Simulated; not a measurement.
**Sharvin conductance of Sb (Pm-3m)**

Wanted: the ballistic conductance of Sb (Pm-3m) along low-index directions, as a figure of merit for narrow wires.

Program: an electronic-structure code. Level of theory: plane-wave DFT, LDA, fully relativistic PAW files, spin-orbit coupling; ballistic transport by layer matching (Landauer), zero bias. Results are calculated unless marked as measured.

This is not the structure that Sb takes at ambient pressure and room temperature (space group No. 166); it is a model or a phase of other conditions.

### Step 1. Starting point

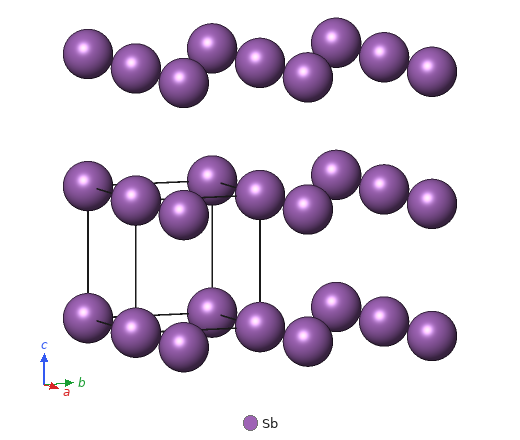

Start, viewed slightly off an axis; antimony purple. 2×2×2 cells are drawn. Some periodic images of atoms are drawn too.

### Step 2. Ground state

A single point of the primitive cell comes first: the pressure and the density of states show where the cell and the Fermi level stand.

File input.yaml:

```yaml
crystal:
  lattice:
    - [3.16, 0.0, 0.0]
    - [0.0, 3.16, 0.0]
    - [0.0, 0.0, 3.16]
  atoms:
    - { symbol: Sb, position: [0.0, 0.0, 0.0] }
hamiltonian:
  xc: lda
  pseudopotentials: { kind: paw_fr }
scf:
  occupations: { method: fermi_dirac, width: 0.05 }
magnetization:
  noncollinear: true
  spin_orbit: true
kpoints:
  mp_grid: { grid: [13, 13, 13] }
output:
  dos: { projected: false, e_range: [-8, 6], de: 0.05 }
  forces: true
  stress: true
```

Run with:

```sh
$ dft run input.yaml --threads 4 --pin off --max-ram 8192MiB --backend cpu --events-out ev --progress --plain --runs-dir out
```

Numbers of over 12 decimals in the logs are rounded to 6 here.

Output:

```text
Engine: dft, aarch64-unknown-linux-gnu
Pseudopotentials: kind: paw_fr
Pseudopotential: Sb, paw_fr, valence charge 15, recommended cutoff 420 eV (normal), Sb.paw#standard-fr
Functional definition: SPW92
  exchange = slater_x
  correlation = pw_c
non-collinear run that drives no moment, with spin-orbit: no starting moment large enough to seed its density (crystal.atoms[].spin), no starting occupations that ask for one, no magnetisation constraint and no magnetic field, so the semilocal B_xc is pinned to zero
Crystal: 1 atoms, lattice volume = 31.554 Å³
Basis set: ecut = 420 eV, 619 PW (Γ)
Bands: 24, of which v1, the nominal top of the filled ones, is band 15 counted from 1 (14 counted from 0)
Symmetry: 48 space group operations + 48 with time reversal
Magnetic group: BNS 221.93 (UNI 1595), of the structure as read, at distance tolerance 3.2e-5 Å
k-points: 84 of 2197
Projection manifold: j_resolved (fully-relativistic pseudo-atomic orbitals)
Non-local potential: Sb, projectors of the file, l = 0: 2, l = 1: 4, l = 2: 4, l = 3: 4
PAW form: soft (Blöchl's): semilocal exchange-correlation on the pseudo side does not see the compensation charge
PAW frozen core: Sb, regenerated for the run's functional, and the local potential with it (the file was generated under x = pbe(κ = 0.804, μ = 0.219515), c = pbe(β = 0.066725))
PAW one-centre angular grid: Sb, 590 points (default); XC on 64 Gauss nodes
Initial density: superposition of atomic densities (chi_scale 0.1, normalization cell)
Initial wavefunctions: pseudopotential atomic-orbital guess
Functional: x = slater, c = lda
SCF iter   1: F=—  HF=-6338.060483 eV  |F-HF|=—  |Δ(HF+E_count)|=         —  Δρ=1.04e-2  dr2=2.89e-2  dr2_m=0.00e0 (ungated)  ethr=3.10e-3  |M|=0.00e0 ∫|m|=0.00e0 μB  |m|>n=0.0e0 m-floor=0.0e0 τ_xc=0.0e0  β_m=0.30  ⟨swp⟩=9.7  Hψ=6776  notcnv=0  defer=30
preconditioner: auto → none  [metal: Δε(μ)=0.090 eV  Ē_g=11.910 eV  σ=0.050 eV  W_gap=0.41  n_scr=6 (ndim 8)  ℏωp=14.8 eV  f_vac=0.000  D(μ)=0.41/eV (n_scr^D=0)  sad-step TF]
SCF iter   2: F=—  HF=-6338.056677 eV  |F-HF|=—  |Δ(HF+E_count)|=   3.81e-3  Δρ=8.38e-3  dr2=1.91e-2  dr2_m=0.00e0 (ungated)  ethr=1.93e-4  |M|=0.00e0 ∫|m|=0.00e0 μB  |m|>n=0.0e0 m-floor=0.0e0 τ_xc=0.0e0  β_m=0.57  ⟨swp⟩=1.5  Hψ=1420  notcnv=0  defer=210
SCF iter   3: F=—  HF=-6338.054416 eV  |F-HF|=—  |Δ(HF+E_count)|=   2.26e-3  Δρ=2.79e-3  dr2=2.48e-3  dr2_m=0.00e0 (ungated)  ethr=1.27e-4  |M|=0.00e0 ∫|m|=0.00e0 μB  |m|>n=0.0e0 m-floor=0.0e0 τ_xc=0.0e0  β_m=0.61  ⟨swp⟩=2.0  Hψ=1690  notcnv=0  defer=210
SCF iter   4: F=—  HF=-6338.053390 eV  |F-HF|=—  |Δ(HF+E_count)|=   1.03e-3  Δρ=1.42e-3  dr2=6.27e-4  dr2_m=0.00e0 (ungated)  ethr=1.66e-5  |M|=0.00e0 ∫|m|=0.00e0 μB  |m|>n=0.0e0 m-floor=0.0e0 τ_xc=0.0e0  β_m=0.81  ⟨swp⟩=2.0  Hψ=1470  notcnv=0  defer=210
SCF iter   5: F=—  HF=-6338.053046 eV  |F-HF|=—  |Δ(HF+E_count)|=   3.44e-4  Δρ=6.99e-5  dr2=1.89e-6  dr2_m=0.00e0 (ungated)  ethr=4.18e-6  |M|=0.00e0 ∫|m|=0.00e0 μB  |m|>n=0.0e0 m-floor=0.0e0 τ_xc=0.0e0  β_m=0.89  ⟨swp⟩=2.0  Hψ=1470  notcnv=0  defer=210
SCF iter   6: F=—  HF=-6338.053044 eV  |F-HF|=—  |Δ(HF+E_count)|=   1.91e-6  Δρ=3.75e-5  dr2=4.66e-7  dr2_m=0.00e0 (ungated)  ethr=1.26e-8  |M|=0.00e0 ∫|m|=0.00e0 μB  |m|>n=0.0e0 m-floor=0.0e0 τ_xc=0.0e0  β_m=0.92  ⟨swp⟩=2.8  Hψ=1428  notcnv=0  defer=210
SCF iter   7: F=-6338.053044 eV  HF=-6338.053044 eV  |F-HF|=1.79e-8  |Δ(HF+E_count)|=   2.74e-7  Δρ=7.04e-6  dr2=1.65e-8  dr2_m=0.00e0 (ungated)  ethr=6.67e-10  |M|=0.00e0 ∫|m|=0.00e0 μB  |m|>n=0.0e0 m-floor=0.0e0 τ_xc=0.0e0  ⟨swp⟩=8.6  Hψ=5686  notcnv=0
SCF 1 converged in 7 iterations: F = -6338.053044 eV  dr2 = 1.65e-8
  greatest PAW one-centre occupation: 0.997 electrons in one spin orbital (limit 2), on the Sb atom at site 0 (counted from 0), in its partial waves of l = 2
SCF converged after 7 iterations
Magnetization: |M| = 0.0000 μB,  M = (+0.0000, +0.0000, +0.0000) μB
Absolute magnetization: 0.0000 μB (∫|m|)
  site 0: m = (+0.0000, +0.0000, +0.0000) μB, |m| = 0.0000 μB  (R = 1.30 Å)
Free energy (F): -6338.053044 eV
Harris-Foulkes:  -6338.053044 eV  (|F-HF|=1.79e-8)
Internal energy: -6338.049704 eV  (E = F + TS)
E sigma→0 (E₀):  -6338.051374 eV
Entropy (-TS):   -0.003340 eV (-3.340 meV/atom)
Fermi energy:    8.853521 eV
--- Per-component energies (eV) ---
  E_band       = -181.602798
  E_kinetic    = 207.246175
  E_local      = -1619.098672  (includes V_loc(G=0)·N_el)
  E_nonlocal   = 366.354055
  E_hartree    = 727.718160
  E_xc         = -137.567939
  E_vxc        = -96.821824  (∫ρ·V_xc dr)
  E_paw        = -4428.739088  (= ΣΔE_a)
  E_vpaw       = -494.725840  (= ΣTr[D̂ρ^β])
  E_aug_tail   = -0.000002  (compensation charges beyond the density's cutoff)
  E_ewald      = -1454.528087
  E_core_change = 0.565694  (= ΣΔE_core)
  E_smearing   = -0.003340  (= −TS)
  E_closure    = 0.000000  (closes the sum)
  Σ components = -6338.053044   (vs F -6338.053044, Δ=0.00e0)
--- Forces (eV/Å), atoms counted from 1 ---
  atom   1  Sb    -0.00000000     0.00000000    -0.00000000
  max |Σ_I F_I| component: 5.63e-29 eV/Å
--- Stress (GPa, compression-positive) ---
       -5.760928       0.000000       0.000000
        0.000000      -5.760928       0.000000
        0.000000       0.000000      -5.760928
  P = ⅓ Tr σ = -5.7609 GPa (-57.609 kbar)
--- Band table (eV; the first three rows and the last of 84) ---
  k-point 0: bands = [... 11 lower, -3.1919, 11.2414, 11.2414, 12.1866, 12.1866, 12.1866, 12.1866, 15.9773, ... 5 higher]
  k-point 1: bands = [... 11 lower, -3.1116, 10.7220, 10.7220, 11.8049, 11.8049, 12.2662, 12.2662, 16.0473, ... 5 higher]
  k-point 2: bands = [... 11 lower, -2.8736, 9.1040, 9.1040, 11.8890, 11.8890, 12.4978, 12.4978, 16.2563, ... 5 higher]
  k-point 83: bands = [... 11 lower, 3.5551, 6.8447, 6.8447, 7.5702, 7.5702, 7.6494, 7.6494, 13.7520, ... 5 higher]
```

Wall time 3.5 s (4 threads of Arm Neoverse V2, shared host); peak memory 0.46 GiB; 12 s of CPU time.

Numbers from this step:

```
free energy             : -6338.0530 eV
energy at zero smearing : -6338.0514 eV
Fermi energy            : 8.854 eV
pressure                : -5.761 GPa
```

The density of states has structure finer than the step of the table below, so its rows give means over 1 eV, whole bins alone (the curve runs from -8 to 5.5 eV). Peaks (eV: height): -3.5: 0.906, -2.1: 0.881, -1.3: 0.791, 1.0: 0.641, 3.4: 0.890, 4.5: 0.943.

Cut short of the highest computed levels, where the bands run out. Density of states against energy, zero at the Fermi level; means over each step:

```csv
energy (eV),density of states (states/eV a cell)
-7,0.163
-6,0.0536
-5,0.127
-4,0.472
-3,0.787
-2,0.725
-1,0.652
0,0.555
1,0.529
2,0.548
3,0.735
4,0.829
5,0.673
```

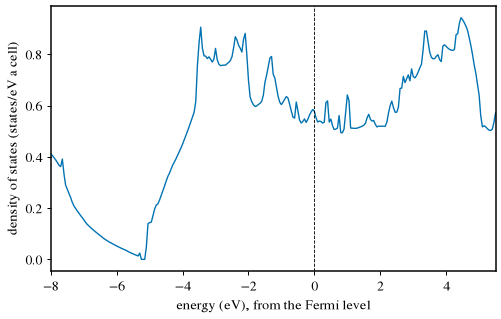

Density of states, plotted against energy.

The pressure of -5.8 GPa shows that this functional would shrink the cell, by an amount that the stiffness sets; the lattice is kept as given.

### Step 3. Current along the normal of (100)

The cell is set up so that its first two vectors span the (100) plane. A perfect crystal passes every channel, so the count of right-moving states at the Fermi level is the result. The mesh across the current, 24×24, is finer than the density's, because channels open and close sharply across the zone. Energies from -0.27 to 0.27 eV in steps of 0.036 eV cover the slope of the Fermi function at 300 K, so the program can form a conductance.

Edit input.yaml of step 2 so:

```diff
@@ -18,4 +18,6 @@
 output:
-  dos: { projected: false, e_range: [-8, 6], de: 0.05 }
-  forces: true
-  stress: true
+  transmission:
+    leads: [[0, 0]]
+    kmesh: [24, 24]
+    e_range: [-0.27, 0.27]
+    de: 0.036
```

Output:

```text
[...]
Crystal: 1 atoms, lattice volume = 31.554 Å³
Basis set: ecut = 420 eV, 619 PW (Γ)
Bands: 24, of which v1, the nominal top of the filled ones, is band 15 counted from 1 (14 counted from 0)
Symmetry: 48 space group operations + 48 with time reversal
[...]
k-points: 84 of 2197
Projection manifold: j_resolved (fully-relativistic pseudo-atomic orbitals)
[...]
SCF iter   1: F=—  HF=-6338.060483 eV  |F-HF|=—  |Δ(HF+E_count)|=         —  Δρ=1.04e-2  dr2=2.89e-2  dr2_m=0.00e0 (ungated)  ethr=3.10e-3  |M|=0.00e0 ∫|m|=0.00e0 μB  |m|>n=0.0e0 m-floor=0.0e0 τ_xc=0.0e0  β_m=0.30  ⟨swp⟩=9.7  Hψ=6776  notcnv=0  defer=30
[...]
SCF iter   7: F=-6338.053044 eV  HF=-6338.053044 eV  |F-HF|=1.79e-8  |Δ(HF+E_count)|=   2.74e-7  Δρ=7.04e-6  dr2=1.64e-8  dr2_m=0.00e0 (ungated)  ethr=6.67e-10  |M|=0.00e0 ∫|m|=0.00e0 μB  |m|>n=0.0e0 m-floor=0.0e0 τ_xc=0.0e0  ⟨swp⟩=6.7  Hψ=4908  notcnv=0
SCF 1 converged in 7 iterations: F = -6338.053044 eV  dr2 = 1.64e-8
[...]
transmission: 40 of 364 steps passed
transmission: 76 of 364 steps passed
[...]
transmission: 364 of 364 steps passed
SCF converged after 7 iterations
Magnetization: |M| = 0.0000 μB,  M = (+0.0000, +0.0000, +0.0000) μB
Absolute magnetization: 0.0000 μB (∫|m|)
  site 0: m = (+0.0000, +0.0000, +0.0000) μB, |m| = 0.0000 μB  (R = 1.30 Å)
Free energy (F): -6338.053044 eV
[...]
Internal energy: -6338.049704 eV  (E = F + TS)
E sigma→0 (E₀):  -6338.051374 eV
Entropy (-TS):   -0.003340 eV (-3.340 meV/atom)
Fermi energy:    8.853521 eV
[...]
--- Band table (eV; the first three rows and the last of 84) ---
  k-point 0: bands = [... 11 lower, -3.1919, 11.2414, 11.2414, 12.1866, 12.1866, 12.1866, 12.1866, 15.9773, ... 5 higher]
  k-point 1: bands = [... 11 lower, -3.1116, 10.7220, 10.7220, 11.8049, 11.8049, 12.2662, 12.2662, 16.0473, ... 5 higher]
  k-point 2: bands = [... 11 lower, -2.8736, 9.1040, 9.1040, 11.8890, 11.8890, 12.4978, 12.4978, 16.2563, ... 5 higher]
  k-point 83: bands = [... 11 lower, 3.5551, 6.8447, 6.8447, 7.5702, 7.5702, 7.6494, 7.6494, 13.7520, ... 5 higher]
--- Transmission ---
  basis      : 89 plane waves across, 4 finite elements along
  points     : 91, standing for a mesh of 24 x 24
  filling    : by the input's occupations and mesh, since the crystals that have channels conduct as metals do. If one of these is a semiconductor, that mesh has misplaced its level
  energies   : 16 from -0.270000 to 0.270000 eV about the Fermi level, 0.036000 eV apart; the leads are filled to 0.000000 eV, and channels, transmission and decay are at 0.018000 eV
  crystal 0  : Sb1, at the sites [0, 0], period 3.1600 Å: whole cells are its period
    offset         : up to 0.0000 Å between an atom of the period and one for which it stands
    filled         : 57.1 meV over the level at which it is neutral
    channels       : 2.319444e0 of both spins
    conductance    : 8.9097e14 S/m² at 300 K; may be off by some 0.0 % by where its bands' edges are placed, 9.9 % from the k-mesh, 2.4 % from the distance to neutral
    slowest decay  : 0.0324 /Å at (0.3333, 0.2500)
```

The job ended after 94 s (4 threads; peak memory 0.5 GiB; 5.8 min of CPU time).

Numbers from this step:

```yaml
cell_area: 9.986 Å²
ballistic_conductance_of_the_lead: 8.91e14 S/m²
estimated_errors_of_the_lead_s_conductance: 0, 9.9, 2.4 % (band edges, k-mesh, distance from neutral)
lead_conductance_per_cell: 1.148 G₀
```

Both spins together. Open channels, zone mean, lead against energy, zero at the Fermi level:

```csv
energy (eV),"open channels, zone mean, lead"
-0.270,2.17
-0.234,2.06
-0.198,2.08
-0.162,2.12
-0.126,2.26
-0.090,2.19
-0.054,2.22
-0.018,2.26
0.018,2.32
0.054,2.38
0.090,2.44
0.126,2.43
0.162,2.49
0.198,2.46
0.234,2.40
0.270,2.29
```

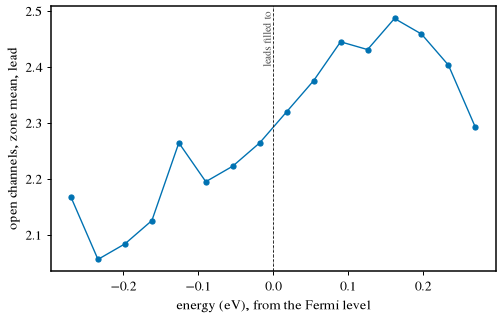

Open channels, zone mean, lead, plotted against energy.

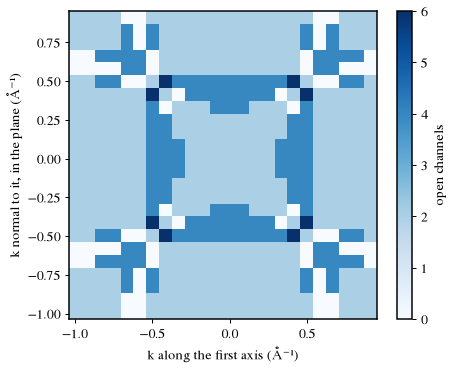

Open channels over k1 and k2. At -0.0180 eV from the Fermi level (the log's summary may quote the solved energy on the other side of it), spin spinor.

Spin spinor, k parallel (0, 0); listed up to 1.5 Å⁻¹. The Im kz of the slowest decaying states by energy, zero at the Fermi level:

```csv
energy (eV),decay 1 (Å⁻¹),decay 2 (Å⁻¹)
-0.270,0.873,0.937
-0.234,0.868,0.933
-0.198,0.864,0.929
-0.162,0.859,0.925
-0.126,0.854,0.921
-0.090,0.849,0.916
-0.054,0.844,0.912
-0.018,0.839,0.908
0.018,0.834,0.904
0.054,0.829,0.899
0.090,0.824,0.895
0.126,0.819,0.890
0.162,0.814,0.886
0.198,0.809,0.881
0.234,0.804,0.877
0.270,0.798,0.872
```

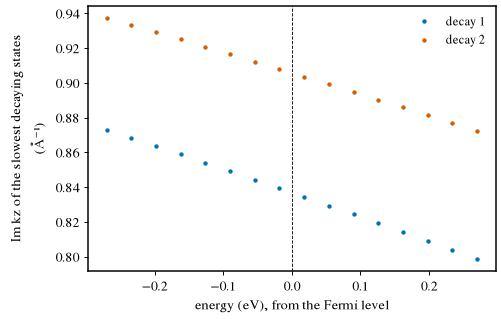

Im kz of the slowest decaying states, plotted against energy.

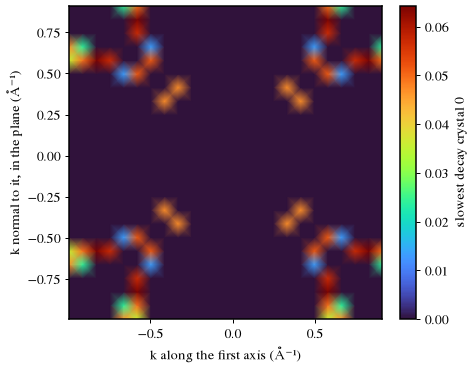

Slowest decay crystal 0 over k1 and k2. At -0.0180 eV from the Fermi level (the log's summary may quote the solved energy on the other side of it), spin spinor.

The program's largest error estimate for it is 9.9 %, from the k-mesh.

By hand: G/A = G0 N/A = 7.748×10⁻⁵ S × 1.148 / 9.986×10⁻²⁰ m² = 0.891×10¹⁵ S/m², with N the thermal mean of the channels per spin.

(Part 1 of 2 ends here.)

[Logs are printed without paths, hosts, clocks, repeated set-up lines and the standing remarks that a program may print on its own settings, such as how far it seeks lower states.]

[Hosts, paths, dates, database ids (printed as entryN), source tags and the programs' standing remarks are cut or masked in the printed files.]
